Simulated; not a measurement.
## HfO2: band-structure calculation (part 1 of 2)

The run: band-structure calculation of HfO2 (P4₂/nmc, 6 atoms in the cell). Method and program: DFT, r2SCAN, plane waves, PAW, no spin polarisation.

The structure derives from a Materials Project entry. The geometry comes from this level: r2SCAN (a point of a series of strains). It belongs to a series of runs on one base structure; here: hydrostatic strain +2.0%. Figures and captions count atoms from 1; the log counts them from 0 in places.

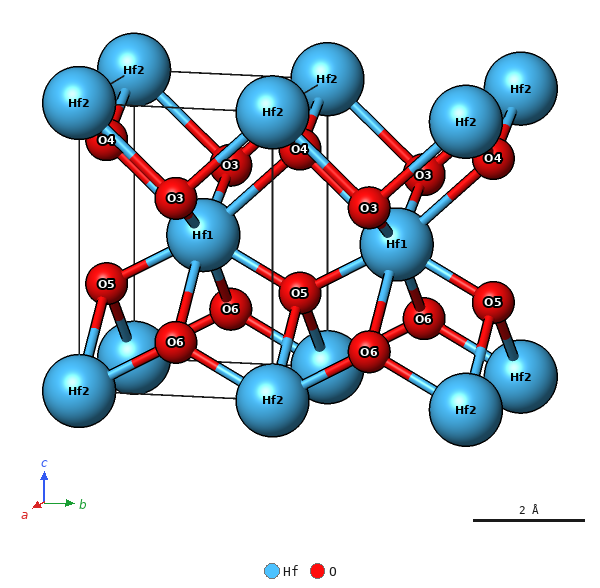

Fig. 1: The structure as given in the input (ball-and-stick view of the cell of the calculation, repeated 1 × 2 × 1, seen slightly off an axis; atoms are numbered from 1 in the order of the input).

Results in brief

| quantity | value |
| --- | --- |
| outcome | converged |
| space group (tolerance 0.01 Å) | P4₂/nmc (137) |
| electrons treated | 76 |
| free energy | −33752.4359 eV |
| Fermi energy | 13.375 eV |
| gap on the k-point mesh | 5.10 eV |
| pressure | −10.73 GPa |
| largest force (length of the vector) | 0.001 eV/Å |
| hardware | 2 threads of AMD EPYC (Zen 3), 144 GiB of memory available, shared host |
| wall time | 9.7 s (CPU time 19 s) |
| peak memory | 0.8 GiB |

Notes

Spin–orbit coupling is left out, which matters for Hf. The cell is under a tension of 10.7 GPa at this level, so it is not at its equilibrium volume.

Input
```yaml
crystal:
  lattice:
    - [3.6482265184, 0.0, 0.0]
    - [0.0, 3.6482265184, 0.0]
    - [0.0, 0.0, 5.306268895]
  atoms:
    - { symbol: Hf, position: [0.5, 0.5, 0.5] }
    - { symbol: Hf, position: [0.0, 0.0, 0.0] }
    - { symbol: O, position: [0.0, 0.5, 0.6850382061] }
    - { symbol: O, position: [0.5, 0.0, 0.8149617939] }
    - { symbol: O, position: [0.5, 0.0, 0.3149617939] }
    - { symbol: O, position: [0.0, 0.5, 0.1850382061] }
kpoints:
  mp_grid: { grid: [8, 8, 6] }
  band_path:
    path:
      - [0.0, 0.0, 0.0]
      - [0.0, 0.5, 0.0]
      - [0.5, 0.5, 0.0]
      - [0.0, 0.0, 0.5]
      - [0.0, 0.5, 0.5]
      - [0.5, 0.5, 0.5]
      - [0.239583, 0.239583, 0.0]
    npoints: 1
hamiltonian:
  xc: r2scan
scf:
  occupations: { method: fixed }
  n_extra_bands: 5
output:
  forces: true
  stress: true
  eigenvalues: true
  write_density: true
  write_potential: true
  elf: true
  volumetric_format: npy
```

Command:
```bash
dft run input.yaml --threads 2 --pin off --max-ram 20275MiB --backend cpu --events-out ev --progress --plain --runs-dir out
```

The program's output
```
scf.n_extra_bands = 5 over 38 filled bands (N_el = 76.0): the run solves 43 bands
Engine: dft, x86_64-unknown-linux-gnu
Pseudopotentials: kind: paw
Pseudopotential: Hf, paw, valence charge 26, recommended cutoff 500 eV (meta_gga), Hf.paw
Pseudopotential: O, paw, valence charge 6, recommended cutoff 500 eV (meta_gga), O.paw
Functional definition: r2SCAN
  parameter k0 = 0.174
  parameter k1 = 0.065
  parameter a1 = 4.9479
  exchange = r2scan_x(k0 = k0, k1 = k1, a1 = a1)
  correlation = r2scan_c
Crystal: 6 atoms, lattice volume = 70.624 Å³
Basis set: ecut = 500 eV, 1803 PW (Γ), exchange–correlation on 108×108×160 points (64 copies of the dense FFT grid, shifted against one another)
Bands: 43, of which v1, the nominal top of the filled ones, is band 38 counted from 1 (37 counted from 0)
Symmetry: 16 space group operations
Space group: P42/nmc (ITA 137), of the structure as read, at distance tolerance 4.1e-5 Å
k-points: 60 of 384
Non-local potential: Hf, projectors of the file, l = 0: 3, l = 1: 2, l = 2: 2, l = 3: 3
Non-local potential: O, projectors of the file, l = 0: 2, l = 1: 2, l = 2: 1
PAW form: soft (Blöchl's): semilocal exchange-correlation on the pseudo side does not see the compensation charge
PAW frozen core: Hf, regenerated for the run's functional (the file was generated under x = pbe(κ = 0.804, μ = 0.2195149727645171), c = pbe(β = 0.06672455060314922))
PAW frozen core: O, regenerated for the run's functional (the file was generated under x = pbe(κ = 0.804, μ = 0.2195149727645171), c = pbe(β = 0.06672455060314922))
PAW one-centre angular grid: Hf, 974 points (default); XC on 160 Gauss nodes
PAW one-centre angular grid: O, 302 points (default); XC on 160 Gauss nodes
Initial density: superposition of atomic densities (neutral atoms: chi_scale 0, normalization atom), corrected by the library's trained network
Initial wavefunctions: pseudopotential atomic-orbital guess
Functional: x = r2scan, c = r2scan; τ floored in thin density (d = 2e-4 eV/Å³)
SCF iter   1: F=—  HF=-33752.344877 eV  |F-HF|=—  |Δ(HF+E_count)|=         —  Δρ=1.03e-2  dr2=6.43e-2  dr2_τ=4.02e-1  ethr=1.77e-3  ⟨swp⟩=4.1  Hψ=7478  notcnv=0  defer=106
preconditioner: auto → Resta (q_TF=auto, 2.762 Å⁻¹)  ε∞=5.2  [insulator: Δε(μ)=5.236 eV  Ē_g=18.278 eV  n_scr=28 (ndim 8)  ℏωp=37.5 eV  f_vac=0.064  ε∞_Penn≈5.2]
SCF iter   2: F=—  HF=-33752.435854 eV  |F-HF|=—  |Δ(HF+E_count)|=   9.10e-2  Δρ=5.39e-3  dr2=1.52e-2  dr2_τ=2.51e-3  ethr=8.46e-5  ⟨swp⟩=2.0  Hψ=5465  notcnv=0  defer=175
SCF iter   3: F=—  HF=-33752.435628 eV  |F-HF|=—  |Δ(HF+E_count)|=   2.26e-4  Δρ=3.19e-3  dr2=2.88e-3  dr2_τ=7.01e-4  ethr=2.00e-5  ⟨swp⟩=2.0  Hψ=4200  notcnv=0  defer=180
SCF iter   4: F=—  HF=-33752.435907 eV  |F-HF|=—  |Δ(HF+E_count)|=   2.79e-4  Δρ=8.54e-4  dr2=3.68e-4  dr2_τ=6.87e-5  ethr=3.79e-6  ⟨swp⟩=2.0  Hψ=4200  notcnv=0  defer=180
SCF iter   5: F=—  HF=-33752.435934 eV  |F-HF|=—  |Δ(HF+E_count)|=   2.71e-5  Δρ=1.75e-4  dr2=8.31e-6  dr2_τ=2.26e-6  ethr=4.84e-7  ⟨swp⟩=2.0  Hψ=4676  notcnv=0  defer=174
SCF iter   6: F=—  HF=-33752.435949 eV  |F-HF|=—  |Δ(HF+E_count)|=   1.51e-5  Δρ=2.62e-5  dr2=2.53e-7  dr2_τ=6.97e-8  ethr=1.09e-8  ⟨swp⟩=2.0  Hψ=4664  notcnv=0  defer=60
SCF iter   7: F=-33752.435949 eV  HF=-33752.435949 eV  |F-HF|=3.64e-9  |Δ(HF+E_count)|=   3.40e-8  Δρ=6.15e-6  dr2=1.84e-8  dr2_τ=1.90e-9  ethr=1.32e-10  ⟨swp⟩=13.8  Hψ=18940  notcnv=0
SCF 1 converged in 7 iterations: F = -33752.435949 eV  dr2 = 1.84e-8
  Residual-converged pass: ⟨swp⟩=1.0  Hψ=2820  notcnv=0  max |occ|·‖R‖ = 7.0e-9 eV (tolerance 1.0e-8 eV)  dr2=1.84e-8  dr2_τ=1.90e-9  dr2_onsite=3.08e-8  max |Δocc| = 0.0e0
  greatest PAW one-centre occupation: 0.999 electrons in one spin orbital (limit 2), on the Hf atom at site 1 (counted from 0), in its partial waves of l = 3
NSCF: frozen V_eff on 7 k-points
SCF converged after 7 iterations
Free energy (F): -33752.435949 eV
Harris-Foulkes:  -33752.435949 eV  (|F-HF|=3.64e-9)
Internal energy: -33752.435949 eV  (E = F + TS)
E sigma→0 (E₀):  -33752.435949 eV
Fermi energy:    13.375366 eV
--- Per-component energies (eV) ---
  E_band       = -78.010954
  E_kinetic    = 1541.591673
  E_local      = -12058.866847  (includes V_loc(G=0)·N_el)
  E_nonlocal   = -2305.948761
  E_hartree    = 5497.134429
  E_xc         = -859.625144
  E_vxc        = -1007.567358  (∫ρ·V_xc dr)
  E_paw        = -14541.145715  (= ΣΔE_a)
  E_vpaw       = 2703.040017  (= ΣTr[D̂ρ^β])
  E_aug_tail   = 0.004153  (compensation charges beyond the density's cutoff)
  E_vtau       = 55.467834  (kinetic-family band-sum trace: ∫τ·v_τ [+ j·A + Jᵃ·Aᵃ] dr)
  E_ewald      = -11026.095017
  E_core_change = 0.515280  (= ΣΔE_core)
  E_smearing   = -0.000000  (= −TS)
  E_closure    = -0.000000  (closes the sum)
  Σ components = -33752.435949   (vs F -33752.435949, Δ=0.00e0)
--- Forces (eV/Å), atoms counted from 1 ---
  atom   1  Hf     0.00000000     0.00000000    -0.00000000
  atom   2  Hf     0.00000000     0.00000000     0.00000000
  atom   3  O      0.00000000     0.00000000     0.00087016
  atom   4  O      0.00000000     0.00000000    -0.00087016
  atom   5  O      0.00000000     0.00000000    -0.00087016
  atom   6  O      0.00000000     0.00000000     0.00087016
  max |Σ_I F_I| component: 1.04e-17 eV/Å
--- Stress (GPa, compression-positive) ---
      -12.434824       0.000000       0.000000
        0.000000     -12.434824       0.000000
        0.000000       0.000000      -7.321936
  P = ⅓ Tr σ = -10.7305 GPa (-107.305 kbar)
--- Band table (eV; the first three rows and the last of 60) ---
  k-point 0: bands = ["-48.6846", "-48.6732", "-16.9629", "-16.6502", "-16.6288", "-16.6288", "-16.5491", "-16.5491", "-5.3329", "-3.9755", "-3.7478", "-3.3344", "2.9403", "2.9403", "2.9416", "2.9460", "2.9460", "2.9666", "2.9744", "2.9830", "2.9830", "2.9849", "2.9857", "2.9912", "2.9912", "3.1108", "8.5543", "8.8785", "9.1470", "9.1470", "10.8536", "10.8536", "11.8925", "11.8925", "12.4546", "13.2229", "13.2229", "13.2291", "18.4779", "18.5270", "19.5471", "19.7267", "20.5312"]
  k-point 1: bands = ["-48.6838", "-48.6740", "-16.9432", "-16.6725", "-16.6235", "-16.6235", "-16.5544", "-16.5544", "-5.2404", "-3.9316", "-3.8814", "-3.3656", "2.9404", "2.9404", "2.9417", "2.9471", "2.9471", "2.9679", "2.9787", "2.9818", "2.9818", "2.9821", "2.9844", "2.9910", "2.9910", "3.0987", "8.7647", "9.1251", "9.2056", "9.2056", "10.6188", "10.6188", "12.0849", "12.0849", "12.1126", "12.8257", "13.2384", "13.2384", "18.5495", "18.6709", "19.6275", "19.6499", "20.7024"]
  k-point 2: bands = ["-48.6817", "-48.6761", "-16.8887", "-16.7325", "-16.6091", "-16.6091", "-16.5690", "-16.5690", "-4.9814", "-4.2085", "-3.8101", "-3.4751", "2.9410", "2.9410", "2.9445", "2.9492", "2.9492", "2.9652", "2.9713", "2.9796", "2.9796", "2.9809", "2.9905", "2.9905", "3.0028", "3.0685", "9.3672", "9.3700", "9.3700", "9.8046", "10.2119", "10.2119", "11.2676", "11.8766", "12.3600", "12.3600", "13.2698", "13.2698", "18.7522", "19.0492", "19.3707", "19.7234", "21.2312"]
  k-point 59: bands = ["-48.6707", "-48.6707", "-16.8342", "-16.8342", "-16.8342", "-16.8342", "-16.7183", "-16.7183", "-3.6126", "-3.6126", "-3.6126", "-3.6126", "2.9204", "2.9204", "2.9283", "2.9283", "2.9450", "2.9450", "2.9450", "2.9450", "2.9575", "2.9575", "3.0093", "3.0093", "3.0093", "3.0093", "9.0839", "9.0839", "9.2173", "9.2173", "11.5914", "11.5914", "11.5914", "11.5914", "11.6835", "11.6835", "13.1313", "13.1313", "19.4691", "19.4691", "20.2515", "20.2515", "20.6261"]
```

File bands.tsv
```
# k_distance	band_0	band_1	band_2	band_3	band_4	band_5	band_6	band_7	band_8	band_9	band_10	band_11	band_12	band_13	band_14	band_15	band_16	band_17	band_18	band_19	band_20	band_21	band_22	band_23	band_24	band_25	band_26	band_27	band_28	band_29	band_30	band_31	band_32	band_33	band_34	band_35	band_36	band_37	band_38	band_39	band_40	band_41	band_42
# fermi_ev = 13.375366
# lock_threshold_ev = 1e-6
# [0, 0, 0] at k_distance = 0.000000
# [0, 0.5, 0] at k_distance = 0.861129
# [0.5, 0.5, 0] at k_distance = 1.722257
# [0, 0, 0.5] at k_distance = 3.076367
# [0, 0.5, 0.5] at k_distance = 3.937496
# [0.5, 0.5, 0.5] at k_distance = 4.798624
# [0.239583, 0.239583, 0] at k_distance = 5.666288
# levels_relative_to = fermi_ev
# free_energy_ev = -33752.435949
# largest_residual_norms_ev = 7.397e-4 4.677e-3 1.130e-3 1.676e-3 1.675e-4 1.192e-3 1.568e-4 1.760e-4 4.583e-4 5.039e-4 6.064e-4 1.090e-3 1.592e-3 1.693e-3 1.246e-3 1.630e-3 2.136e-3 1.980e-3 1.411e-3 1.884e-3 1.332e-3 1.750e-3 1.780e-3 2.099e-3 2.079e-3 1.820e-3 9.624e-4 7.344e-4 1.035e-3 1.091e-3 1.002e-3 1.170e-3 1.062e-3 1.410e-3 1.376e-3 1.335e-3 1.330e-3 1.393e-3 2.926e-3 2.889e-3 1.020e-3 1.162e-3 1.446e-3
0.000000	-62.059954	-62.048576	-30.338239	-30.025534	-30.004182	-30.004182	-29.924452	-29.924452	-18.708313	-17.350879	-17.123163	-16.709743	-10.435093	-10.435093	-10.433785	-10.429346	-10.429346	-10.408763	-10.400934	-10.392318	-10.392318	-10.390504	-10.389635	-10.384177	-10.384177	-10.264541	-4.821050	-4.496820	-4.228359	-4.228359	-2.521753	-2.521753	-1.482899	-1.482899	-0.920790	-0.152516	-0.152516	-0.146290	5.102510	5.151627	6.171736	6.351297	7.155793
0.861129	-62.050163	-62.050163	-30.224906	-30.224906	-30.137030	-30.137030	-29.954146	-29.954146	-17.578069	-17.578069	-16.925373	-16.925373	-10.450007	-10.450007	-10.433706	-10.433706	-10.427219	-10.427219	-10.408264	-10.408264	-10.392622	-10.392622	-10.377945	-10.377945	-10.370428	-10.370428	-4.235926	-4.235926	-3.156235	-3.156235	-2.912931	-2.912931	-2.067339	-2.067339	-1.377660	-1.377660	-0.137191	-0.137191	5.398603	5.398603	6.440042	6.440042	7.434162
```
